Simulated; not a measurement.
**FeSi: density, localisation and related maps**

```xyz
8
Lattice="4.5507 0.0000 0.0000 0.0000 4.5507 0.0000 0.0000 0.0000 4.5507" Properties=species:S:1:pos:R:3 pbc="T T T"
Fe    0.6213    0.6213    0.6213
Fe    1.6541    3.9294    2.8966
Fe    2.8966    1.6541    3.9294
Fe    3.9294    2.8966    1.6541
Si    3.8335    3.8335    3.8335
Si    2.9925    0.7172    1.5582
Si    1.5582    2.9925    0.7172
Si    0.7172    1.5582    2.9925
```

Space group P2₁3; computed pressure about −14 GPa in this cell; computed without spin polarisation.

Level of theory: DFT PBE, scalar-relativistic, plane waves, PAW.

In a PAW calculation such maps are meaningful between the atoms, not at the nuclei.

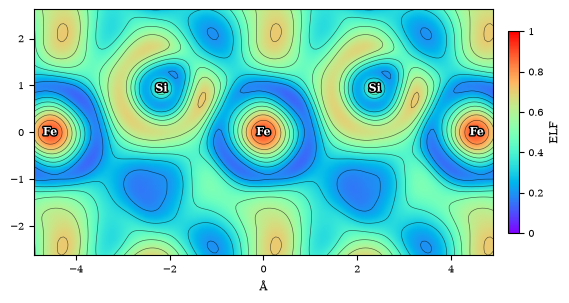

Figure 1. ELF on the (010) plane of the conventional cell.

Read the bonding off the picture.

- Atoms in the plane: Fe and Si.
- Atoms just off the plane (Si, 0.9 Å away) can leave unmarked features too.
- Fe–Si (2.37 Å): the ELF peaks at about 0.70 in the valence shell of Si, 0.9 Å from its nucleus, and is about 0.50 at the midpoint.
- Fe–Si (2.55 Å): the ELF peaks at about 0.70 in the valence shell of Si, 0.9 Å from its nucleus, and is about 0.45 at the midpoint.
- The features right at Fe lie inside the PAW spheres, where the map follows smoothed inner orbitals and isn't to be read closely.

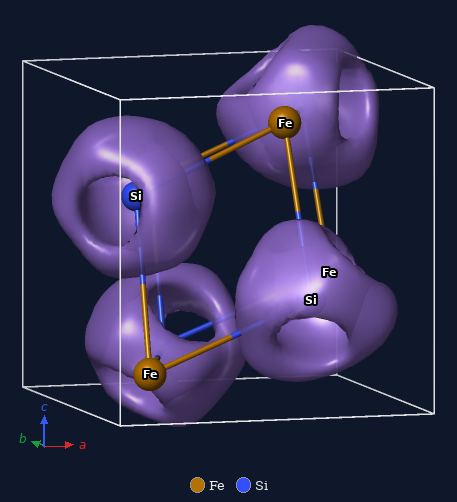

Figure 2. Isosurface of the electron localisation function at 0.6 (purple), seen slightly off an axis. Only the valence region is drawn (cores and ρ < 0.01 e/Å³ removed). Sticks mark near contacts.

Describe the localisation domains.

The surface consists of four regions wrapped around Si (the valence shell of each), counted in one cell of 8 atoms. Regions shared between cells count once. Profiles from the grid: Fe–Si (2.32 Å): the ELF peaks at about 0.70 in the valence shell of Si, 0.9 Å from its nucleus, and is about 0.45 at the midpoint.

The PBE single point behind this (8 atoms in its input) took 7.5 min of wall time on 4 threads of AMD EPYC 7R43 (Zen 3), with a peak memory of 5.8 GiB. Launch command: `dft run input.yaml --threads 4 --pin off --max-ram 8192MiB --backend cpu --events-out ev --progress --plain --runs-dir out`. The host was shared, so the time is rough. The program was a development build.
